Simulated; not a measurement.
# HfO2 (Fm-3m): how ε∞ follows the gap

The empty bands of HfO2 (Fm-3m) are shifted up rigidly by Δ, and ε∞ is computed for each shift.

The structure is cubic, space group Fm-3m (No. 225). The conventional cell has a = 5.115 Å, b = 5.115 Å, c = 5.115 Å, α = 90.00°, β = 90.00°, γ = 90.00°. Hf on site a has 8 O at 2.21 Å as nearest neighbours. O on site c is surrounded by 4 Hf at 2.21 Å.

Method: PBE, independent particles, k-mesh 8×8×8 with interpolation inside its cells, Gaussian parameter 0.1 eV.

Launch of the response step: `dft run input.yaml --threads 4 --pin off --max-ram 8192MiB --backend cpu --events-out ev --progress --plain --runs-dir out`. The series took 33 s in all, on 4 threads of Arm Neoverse V2 (shared host).

| Δ (eV) | ε∞ |
| --- | --- |
| 0.00 | 5.493 |
| 0.40 | ? |
| 0.80 | 5.121 |
| 1.20 | 4.960 |
| 1.60 | 4.813 |
| 2.00 | 4.677 |

With one effective transition at E₀ and fixed dipole strength, ε∞ − 1 = A/(E₀ + Δ), so 1/(ε∞ − 1) is linear in Δ.

Working, on the rows shown:

| x = Δ (eV) | y = 1/(ε∞ − 1) |
| --- | --- |
| 0 | 0.222568 |
| 0.8 | 0.24266 |
| 1.2 | 0.252525 |
| 1.6 | 0.262261 |
| 2 | 0.271961 |

Means: x̄ = 1.12, ȳ = 0.25039. Σ(x − x̄)(y − ȳ) = 0.05848, Σ(x − x̄)² = 2.368. Slope = 0.05848 / 2.368 = 0.0247; intercept = ȳ − slope · x̄ = 0.22273. Turned back into ε∞, the line misses the rows shown by at most 0.0033.

Q: Predict the last column of the withheld row from the fit.

A: At x = 0.4 the line gives y = 0.23261, that is 5.299. The run gave 5.298, so the interpolation is off by 0.001, 0.1 % of the range in the table.

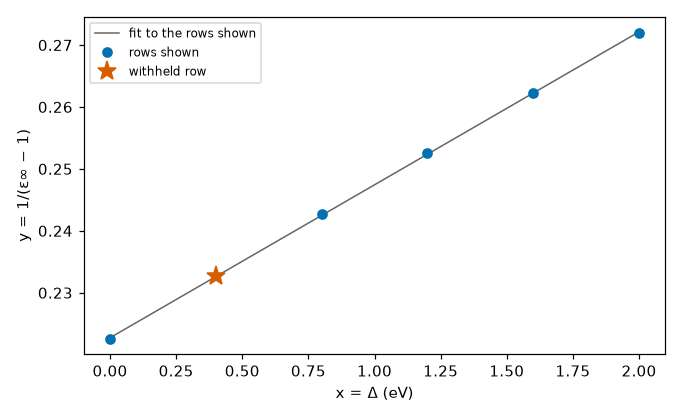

Refitted with all rows, the slope is 0.02469 and the intercept 0.22275. These give E₀ = intercept/slope = 9.0 eV, far above the least direct gap of 3.72 eV: most of the screening comes from transitions well over the edge. Over the first step ε∞ falls by 9 % per eV. Excitons are left out and so are local fields; PBE gaps are as a rule too small. Spin-orbit coupling is left out.
